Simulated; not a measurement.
# How TaSi2 absorbs and reflects light

What colour and refractive index does TaSi2 have at this level of theory? The cell comes from an older database entry, whose edges can differ from later determinations, mostly by under a per cent.

Program: an electronic-structure code. Level of theory: DFT, PBE, plane-wave PAW, default files, scalar-relativistic, independent-particle optical response without local fields. Results are calculated unless marked as measured.

The database entry behind the starting cell has ideal inner coordinates that were not refined, so it need not match the best structure at ambient conditions.

## (1) Starting point

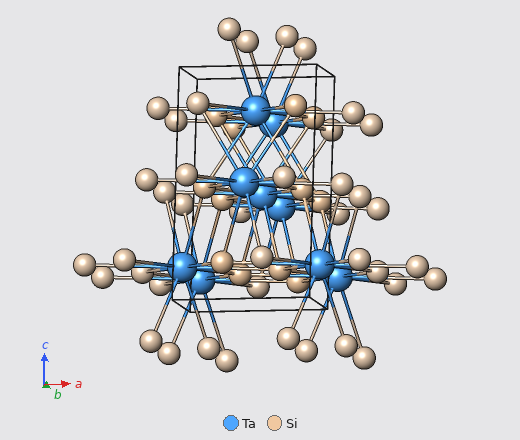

The cell as given, slightly off an axis (tantalum blue, silicon light orange). 1×2×1 cells are drawn. Some periodic images of atoms are drawn too.

## (2) Ground state and bands

First the ground state: is it a metal or has it a gap?

This step: DFT, PBE, plane-wave PAW, default files, scalar-relativistic, ground state.

Contents of input.yaml:

```yaml
crystal:
  lattice:
    - [4.78, 0.0, 0.0]
    - [-2.39, 4.1396014301, 0.0]
    - [0.0, 0.0, 6.564]
  atoms:
    - { symbol: Ta, position: [0.0, 0.5, 0.1666666667] }
    - { symbol: Ta, position: [0.5, 0.5, 0.8333333333] }
    - { symbol: Ta, position: [0.5, 0.0, 0.5] }
    - { symbol: Si, position: [0.3333, 0.16665, 0.1666666667] }
    - { symbol: Si, position: [0.16665, 0.83335, 0.8333333333] }
    - { symbol: Si, position: [0.83335, 0.6667, 0.5] }
    - { symbol: Si, position: [0.6667, 0.83335, 0.1666666667] }
    - { symbol: Si, position: [0.83335, 0.16665, 0.8333333333] }
    - { symbol: Si, position: [0.16665, 0.3333, 0.5] }
kpoints:
  mp_grid: { grid: [6, 6, 4] }
  band_path:
    path:
      - [[0.0, 0.0, 0.0], [0.5, 0.0, 0.0], [0.33333333, 0.33333333, 0.0], [0.0, 0.0, 0.0], [0.0, 0.0, 0.5], [0.5, 0.0, 0.5], [0.33333333, 0.33333333, 0.5], [0.0, 0.0, 0.5]]
      - [[0.5, 0.0, 0.5], [0.5, 0.0, 0.0]]
      - [[0.33333333, 0.33333333, 0.0], [0.33333333, 0.33333333, 0.5]]
    npoints: 6
scf:
  occupations: { method: fermi_dirac, width: 0.05 }
  n_extra_bands: 13
hamiltonian:
  xc: pbe
  pseudopotentials: { kind: paw }
output:
  forces: true
  stress: true
  populations: true
  write_bands: true
```

On the command line:

```sh
$ dft run input.yaml --threads 4 --pin off --max-ram 8192MiB --backend cpu --events-out ev --progress --plain --runs-dir out
```

Numbers of over 12 decimals in the logs are rounded to 6 here.

Output:

```text
scf.n_extra_bands = 13 over 32 filled bands (N_el = 63.0): the run solves 45 bands
Engine: dft, x86_64-unknown-linux-gnu
Pseudopotentials: kind: paw
Pseudopotential: Ta, paw, valence charge 13, recommended cutoff 420 eV (normal), Ta.paw
Pseudopotential: Si, paw, valence charge 4, recommended cutoff 420 eV (normal), Si.paw
Functional definition: PBE
  parameter kappa = 0.804
  parameter beta = 0.066725
  exchange = pbe_x(kappa = kappa, mu = beta*pi^2/3)
  correlation = pbe_c(beta = beta)
Crystal: 9 atoms, lattice volume = 129.884 Å³
Basis set: ecut = 420 eV, 2523 PW (Γ), exchange–correlation on 64×64×90 points (8 copies of the dense FFT grid, shifted against one another)
Bands: 45, of which v1, the nominal top of the filled ones, is band 32 counted from 1 (31 counted from 0)
Symmetry: 12 space group operations
Space group: P6222 (ITA 180), of the structure as read, at distance tolerance 5.1e-5 Å
k-points: 21 of 144 (time reversal used)
Non-local potential: Ta, projectors of the file, l = 0: 3, l = 1: 2, l = 2: 2, l = 3: 1
Non-local potential: Si, projectors of the file, l = 0: 2, l = 1: 2, l = 2: 2
PAW form: soft (Blöchl's): semilocal exchange-correlation on the pseudo side does not see the compensation charge
PAW one-centre angular grid: Ta, 590 points (default); XC on 64 Gauss nodes
PAW one-centre angular grid: Si, 110 points (default); XC on 64 Gauss nodes
Initial density: superposition of atomic densities (neutral atoms: chi_scale 0, normalization atom), corrected by the library's trained network
Initial wavefunctions: pseudopotential atomic-orbital guess
Functional: x = pbe(κ = 0.804, μ = 0.219515), c = pbe(β = 0.066725)
SCF iter   1: F=—  HF=-33615.771336 eV  |F-HF|=—  |Δ(HF+E_count)|=         —  Δρ=3.84e-3  dr2=1.22e-2  ethr=1.77e-3  ⟨swp⟩=6.8  Hψ=4326  notcnv=0  defer=20
preconditioner: auto → Kerker (q_TF=auto, 2.418 Å⁻¹)  [metal: Δε(μ)=0.039 eV  Ē_g=8.020 eV  σ=0.050 eV  W_gap=0.19  n_scr=22 (ndim 8)  ℏωp=20.3 eV  f_vac=0.000  D(μ)=4.32/eV (n_scr^D=34)]
SCF iter   2: F=—  HF=-33615.772309 eV  |F-HF|=—  |Δ(HF+E_count)|=   9.73e-4  Δρ=2.19e-3  dr2=3.74e-3  ethr=1.94e-5  ⟨swp⟩=2.3  Hψ=1473  notcnv=0  defer=45
SCF iter   3: F=—  HF=-33615.772941 eV  |F-HF|=—  |Δ(HF+E_count)|=   6.31e-4  Δρ=4.13e-4  dr2=2.48e-4  ethr=5.94e-6  ⟨swp⟩=2.5  Hψ=1221  notcnv=0  defer=45
SCF iter   4: F=—  HF=-33615.772910 eV  |F-HF|=—  |Δ(HF+E_count)|=   3.09e-5  Δρ=1.03e-4  dr2=1.46e-5  ethr=3.94e-7  ⟨swp⟩=2.4  Hψ=1178  notcnv=0  defer=45
SCF iter   5: F=—  HF=-33615.772828 eV  |F-HF|=—  |Δ(HF+E_count)|=   8.18e-5  Δρ=1.50e-5  dr2=3.02e-7  ethr=2.32e-8  ⟨swp⟩=2.0  Hψ=1239  notcnv=0  defer=45
SCF iter   6: F=-33615.772828 eV  HF=-33615.772828 eV  |F-HF|=1.95e-9  |Δ(HF+E_count)|=   2.72e-8  Δρ=2.53e-6  dr2=7.81e-9  ethr=1.59e-10  ⟨swp⟩=10.8  Hψ=4098  notcnv=0
SCF 1 converged in 6 iterations: F = -33615.772828 eV  dr2 = 7.81e-9
  greatest PAW one-centre occupation: 1.000 electrons in one spin orbital (limit 2), on the Ta atom at site 2 (counted from 0), in its partial waves of l = 0
NSCF: frozen V_eff on 57 k-points
SCF converged after 6 iterations
Free energy (F): -33615.772828 eV
Harris-Foulkes:  -33615.772828 eV  (|F-HF|=1.95e-9)
Internal energy: -33615.738085 eV  (E = F + TS)
E sigma→0 (E₀):  -33615.755456 eV
Entropy (-TS):   -0.034743 eV (-3.860 meV/atom)
Fermi energy:    15.242136 eV
--- Per-component energies (eV) ---
  E_band       = -252.599519
  E_kinetic    = 1363.282906
  E_local      = -2345.690159  (includes V_loc(G=0)·N_el)
  E_nonlocal   = 197.017622
  E_hartree    = 899.410812
  E_xc         = -998.840288
  E_vxc        = -909.349004  (∫ρ·V_xc dr)
  E_paw        = -28267.867878  (= ΣΔE_a)
  E_vpaw       = -356.685087  (= ΣTr[D̂ρ^β])
  E_aug_tail   = 0.000491  (compensation charges beyond the density's cutoff)
  E_ewald      = -4463.051592
  E_smearing   = -0.034743  (= −TS)
  E_closure    = -0.000000  (closes the sum)
  Σ components = -33615.772828   (vs F -33615.772828, Δ=0.00e0)
--- Forces (eV/Å), atoms counted from 1 ---
  atom   1  Ta     0.00000000    -0.00000000     0.00000000
  atom   2  Ta    -0.00000000     0.00000000    -0.00000000
  atom   3  Ta     0.00000000     0.00000000     0.00000000
  atom   4  Si    -0.65462337    -0.37794698     0.00000000
  atom   5  Si    -0.65462337     0.37794698    -0.00000000
  atom   6  Si    -0.00000000     0.75589396     0.00000000
  atom   7  Si     0.65462337     0.37794698    -0.00000000
  atom   8  Si     0.65462337    -0.37794698     0.00000000
  atom   9  Si     0.00000000    -0.75589396    -0.00000000
  max |Σ_I F_I| component: 1.48e-16 eV/Å
--- Stress (GPa, compression-positive) ---
        2.535831      -0.000000       0.000000
       -0.000000       2.535831       0.000000
        0.000000       0.000000       5.574819
  P = ⅓ Tr σ = 3.5488 GPa (35.488 kbar)
--- Band table (eV; the first three rows and the last of 21) ---
  k-point 0: bands = [... 28 lower, 12.9668, 12.9668, 12.9936, 13.4485, 15.8052, 18.3730, 18.3730, 18.6762, ... 9 higher]
  k-point 1: bands = [... 28 lower, 13.2503, 13.3518, 13.3936, 14.1423, 16.5492, 17.6805, 18.0971, 18.5689, ... 9 higher]
  k-point 2: bands = [... 28 lower, 13.2123, 13.2123, 13.5557, 16.2896, 16.2896, 18.0428, 18.0428, 18.4321, ... 9 higher]
  k-point 20: bands = [... 28 lower, 14.4997, 14.4997, 15.1605, 15.1605, 16.2601, 16.7699, 16.7699, 17.4311, ... 9 higher]
--- Löwdin populations: 9 sites ---
  site symbol       q [e]
     0     Ta     12.8699
     1     Ta     12.8699
     2     Ta     12.8699
     3     Si      3.9625
     4     Si      3.9625
     5     Si      3.9625
     6     Si      3.9625
     7     Si      3.9625
     8     Si      3.9625
  spilling = 0.009771 (of n_electrons = 63.000000)
```

It took 13 s on 4 threads of AMD EPYC 7R43, shared host; peak memory 0.68 GiB; 29 s of CPU time.

Numbers from this step:

- free energy: -33615.7728 eV
- Fermi energy: 15.24 eV
- electrons: 63
- symmetry operations: 12
- pressure: 3.549 GPa
- volume: 129.9 Å³
- gap on the path: 0 eV

There are states at the Fermi level within the smearing, so the occupations stay smeared and the carriers get a Drude term. The cell is left with a pressure of 3.5 GPa and forces up to 0.76 eV/Å, as it stands unrelaxed at this level.

The electronic bands at the labelled points (eV, zero at the Fermi level; # counts the bands kept):

```csv
point,#16,#17,#18,#19,#20,#21,#22,#23
Γ,-2.51,-2.27,-2.27,-2.25,-1.79,0.56,3.13,3.13
M,-2.02,-1.13,-0.78,-0.02,0.16,0.78,1.20,1.66
K,-1.75,-1.75,-1.67,0.42,0.42,0.56,2.21,2.21
Γ,-2.51,-2.27,-2.27,-2.25,-1.79,0.56,3.13,3.13
A,-2.36,-2.03,-2.03,-1.69,1.05,1.05,2.80,2.80
L,-2.05,-1.98,-1.71,-0.75,-0.14,1.52,1.92,2.44
H,-2.37,-0.74,-0.74,-0.08,-0.08,1.02,1.53,1.53
A,-2.36,-2.03,-2.03,-1.69,1.05,1.05,2.80,2.80
jump to L,-2.05,-1.98,-1.71,-0.75,-0.14,1.52,1.92,2.44
M,-2.02,-1.13,-0.78,-0.02,0.16,0.78,1.20,1.66
jump to K,-1.75,-1.75,-1.67,0.42,0.42,0.56,2.21,2.21
H,-2.37,-0.74,-0.74,-0.08,-0.08,1.02,1.53,1.53
```

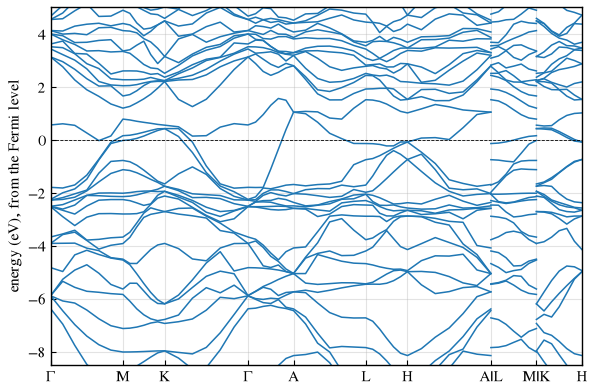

Electronic bands along the path.

## (3) Spectrum

With the density converged, the vertical transitions are summed over the zone.

This step: DFT, PBE, plane-wave PAW, default files, scalar-relativistic, independent-particle optical response without local fields.

input.yaml, the sections that differ from step 2:

```yaml
kpoints:
  mp_grid: { grid: [6, 6, 4] }
scf:
  occupations: { method: fermi_dirac, width: 0.05 }
output:
  optics:
    e_range: [0, 14]
    de: 0.05
    sigma: 0.1
    drude_damping: 0.03
    nscf_kmesh: { grid: [6, 6, 3] }
    bands: { spectra_wanted_up_to: 14 }
# crystal, hamiltonian: as in step 2
```

Output:

```text
[...]
Crystal: 9 atoms, lattice volume = 129.884 Å³
Basis set: ecut = 420 eV, 2523 PW (Γ)
Bands: 41, of which v1, the nominal top of the filled ones, is band 32 counted from 1 (31 counted from 0)
[... 1 set-up line as in the run before ...]
[...]
k-points: 21 of 144 (time reversal used)
[...]
SCF iter   1: F=—  HF=-33615.771499 eV  |F-HF|=—  |Δ(HF+E_count)|=         —  Δρ=3.83e-3  dr2=1.21e-2  ethr=1.77e-3  ⟨swp⟩=7.1  Hψ=3989  notcnv=0  defer=6
[...]
SCF iter   8: F=-33615.772929 eV  HF=-33615.772929 eV  |F-HF|=7.28e-12  |Δ(HF+E_count)|=  2.18e-11  Δρ=4.85e-8  dr2=3.40e-12  ethr=1.00e-12  ⟨swp⟩=9.0  Hψ=2689  notcnv=0
SCF 1 converged in 8 iterations: F = -33615.772929 eV  dr2 = 3.40e-12
[...]
NSCF: frozen V_eff on 14 k-points
output.optics: what the bands over the 79 summed would add to eps1, eps2 and the energy-loss function is held between a lower and an upper bound (9 Lanczos steps). eps1, eps2 and their loss function (loss_summed_bands) are given on every row as the summed bands alone make them. Along an axis, on a row where the two bounds hold the loss function to about 1 % of the greater of itself and 0.5 % of |1/eps|, its cell (loss_completed) is given, with the completed eps1 and eps2 that it is formed of (a cell that is left empty reads nan in the table and null in the record). The two bounds hold it so along every axis on all 280 rows up to 14.000 eV. [rest of the remark cut]
SCF converged after 8 iterations
Free energy (F): -33615.772929 eV
[...]
Internal energy: -33615.738186 eV  (E = F + TS)
E sigma→0 (E₀):  -33615.755558 eV
Entropy (-TS):   -0.034743 eV (-3.860 meV/atom)
Fermi energy:    15.242118 eV
[...]
--- Band table (eV; the first three rows and the last of 21) ---
  k-point 0: bands = [... 28 lower, 12.9668, 12.9668, 12.9936, 13.4485, 15.8051, 18.3730, 18.3730, 18.6762, ... 5 higher]
  k-point 1: bands = [... 28 lower, 13.2503, 13.3518, 13.3936, 14.1423, 16.5492, 17.6805, 18.0972, 18.5689, ... 5 higher]
  k-point 2: bands = [... 28 lower, 13.2123, 13.2123, 13.5557, 16.2896, 16.2896, 18.0428, 18.0428, 18.4321, ... 5 higher]
  k-point 20: bands = [... 28 lower, 14.4997, 14.4997, 15.1604, 15.1604, 16.2601, 16.7699, 16.7699, 17.4311, ... 5 higher]
```

It took 3.7 min on 4 threads; peak memory 1.5 GiB.

Read-outs, printed or worked out from the files:

* main peak of the optical conductivity above 1 eV, first axis: 5.300 eV
* Drude plasma energy, first axis: 3.386 eV
* bands summed: 79
* spectra valid up to: 17.16 eV
* program's estimate of the k-sum error in Im epsilon: 0.1 %
* electrons in the f-sum: 54.05

The Im ε has structure finer than the step of the table below, so its rows give means over 1 eV, whole bins alone (the curve runs from 0.3 to 14 eV). Peaks (eV: height): E ∥ x or y 1.1: 20.9, 2.5: 33.1; E ∥ z 1.5: 28.9, 2.4: 25.6, 4.2: 32.2, 5.0: 28.5.

The Im ε by photon energy; means over each step:

```csv
photon energy (eV),E ∥ x or y,E ∥ z
1,21.2,18.4
2,22.9,22.7
3,25.6,22.7
4,20.9,24.0
5,21.1,24.6
6,15.4,15.4
7,9.75,9.44
8,6.06,4.76
9,3.36,3.04
10,2.00,2.03
11,1.19,1.32
12,0.824,0.828
13,0.575,0.526
```

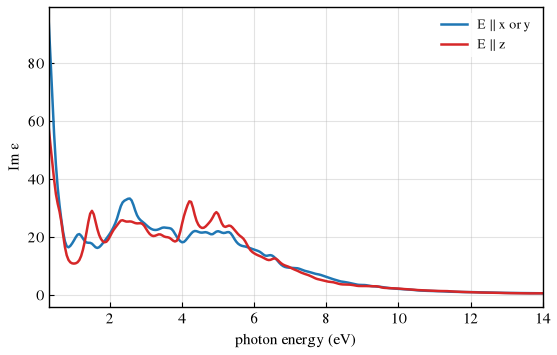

Im ε, plotted against photon energy.

Re ε against photon energy:

```csv
photon energy (eV),E ∥ x or y,E ∥ z
1,14.2,11.3
2,23.3,19.4
3,5.50,7.20
4,3.26,14.7
5,-1.10,-4.17
6,-7.11,-10.5
7,-7.85,-9.82
8,-7.86,-7.84
9,-5.93,-5.48
10,-4.70,-4.50
11,-3.48,-3.48
12,-2.60,-2.72
13,-1.98,-2.04
14,-1.46,-1.45
```

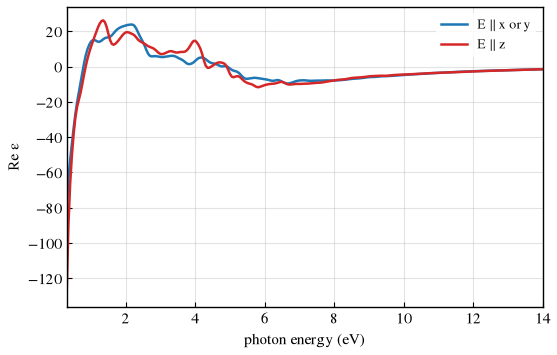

Re ε, plotted against photon energy.

The refractive index n and extinction k by photon energy:

```csv
photon energy (eV),"n, E ∥ x or y","k, E ∥ x or y","n, E ∥ z","k, E ∥ z"
2,5.23,2.01,4.86,2.06
4,3.29,2.74,4.65,2.63
6,2.23,3.48,1.90,3.75
8,1.02,2.98,0.789,2.91
10,0.444,2.21,0.476,2.17
12,0.258,1.63,0.249,1.67
14,0.178,1.22,0.176,1.22
```

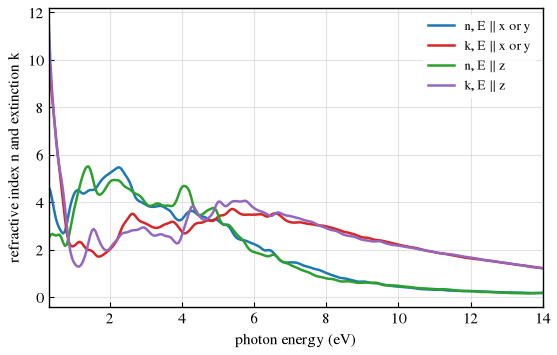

Refractive index n and extinction k against photon energy.

The loss function −Im 1/ε at q → 0 has structure finer than the step of the table below, so its rows give means over 1 eV, whole bins alone (the curve runs from 0.3 to 14 eV). Peaks (eV: height): E ∥ x or y 0.8: 0.0592; E ∥ z 0.8: 0.0838.

Loss function −Im 1/ε at q → 0 against energy loss; means over each step:

```csv
energy loss (eV),E ∥ x or y,E ∥ z
1,0.0350,0.0346
2,0.0233,0.0290
3,0.0374,0.0382
4,0.0468,0.0367
5,0.0462,0.0392
6,0.0531,0.0456
7,0.0592,0.0511
8,0.0625,0.0560
9,0.0694,0.0745
10,0.0754,0.0828
11,0.0863,0.0945
12,0.109,0.102
13,0.134,0.120
```

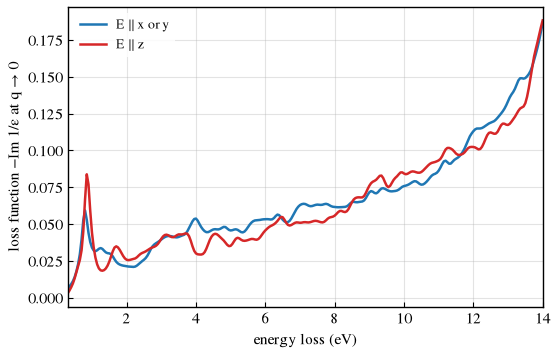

Loss function −Im 1/ε at q → 0, plotted against energy loss.

The reflectivity at normal incidence has structure finer than the step of the table below, so its rows give means over 0.5 eV, whole bins alone (the curve runs from 0.3 to 14 eV). Peaks (eV: height): E ∥ x or y 2.60: 57.9, 13.65: 77.3; E ∥ z 1.50: 54.9, 2.35: 52.9, 13.50: 79.8.

The reflectivity at normal incidence by photon energy; means over each step:

```csv
photon energy (eV),E ∥ x or y (%),E ∥ z (%)
1.0,48.3,44.5
1.5,47.2,52.1
2.0,51.4,49.7
2.5,56.9,52.7
3.0,53.5,51.3
3.5,52.9,49.1
4.0,50.7,52.3
4.5,53.4,56.6
5.0,55.8,59.8
5.5,59.9,63.9
6.0,60.5,66.3
6.5,63.4,65.1
7.0,64.2,68.5
7.5,65.4,71.3
8.0,68.5,72.7
8.5,71.0,72.7
9.0,71.8,71.4
9.5,72.9,71.7
10.0,74.7,72.6
10.5,76.2,74.2
11.0,76.4,74.6
11.5,77.0,75.5
12.0,76.0,77.3
12.5,76.8,78.1
13.0,77.0,79.0
13.5,76.8,79.1
```

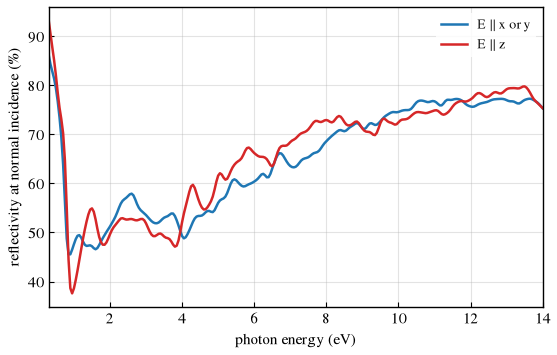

Reflectivity at normal incidence, plotted against photon energy.

Optical constants at common wavelengths, from n + ik = √ε:

```csv
wavelength (nm),n xy,k xy,R (%) xy,1/α xy,n z,k z,R (%) z,1/α z
1550,3.06,2.724,48.8,45 nm,2.21,3.065,55.1,40 nm
800,4.52,1.873,46.8,34 nm,4.82,2.873,54.2,22 nm
532,5.37,2.914,56.2,15 nm,4.80,2.669,52.9,16 nm
450,4.11,3.319,55.7,11 nm,4.33,2.836,52.5,13 nm
405,3.84,3.046,53.0,11 nm,3.86,2.788,50.8,12 nm
248,3.22,3.390,56.0,5.8 nm,3.46,4.016,61.6,4.9 nm
193,1.98,3.427,61.6,4.5 nm,1.74,3.439,64.0,4.5 nm
```

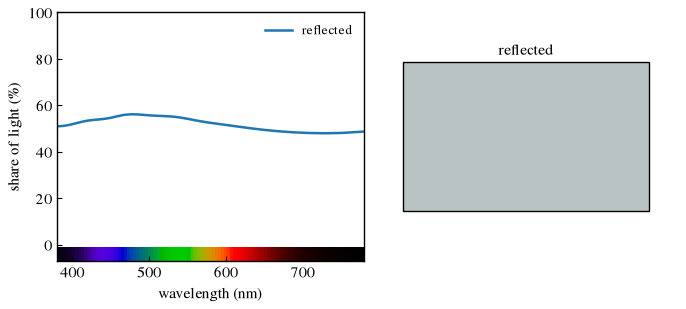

Light reflected across the visible range, with the colour that it makes of daylight (sRGB).

A polished face would reflect 54 % of daylight and look light grey (CIE x = 0.306, y = 0.328 under D65).

## (4) Summary of results

* gap on the path: 0 eV
* main peak of the optical conductivity above 1 eV, first axis: 5.30 eV
* Drude plasma energy, first axis: 3.39 eV

At this level (PBE, independent particles) TaSi2 is a metal with a Drude plasma energy of 3.4 eV along x, 3.4 eV along y and 4.0 eV along z; it reflects 55 % at 550 nm for E ∥ x. Along x the bare Drude plasma energy is 3.4 eV; Re ε first rises through zero at 0.78 eV, far lower, because interband transitions screen the carriers. Im ε is 17 there, so the loss peak at that energy is weak. A polished face would reflect 54 % of daylight and look light grey (CIE x = 0.306, y = 0.328 under D65). In the base run ε includes the program's bounded estimate of what the bands above those summed add. The carriers' damping of 0.03 eV is typed, not computed; at 0.8 eV the carriers give 4 % of Im ε along the first axis; the rest comes from the sum over bands, which at low energy also holds close bands and the noise of the mesh. Spin-orbit coupling is left out although heavy atoms are present. The Fermi-Dirac width of 0.05 eV acts as an electron temperature of 580 K in the carriers' term.

[Logs are printed without paths, hosts, clocks, repeated set-up lines and the standing remarks that a program may print on its own settings, such as how far it seeks lower states.]

[Hosts, paths, dates, database ids (printed as entryN), source tags and the programs' standing remarks are cut or masked in the printed files.]
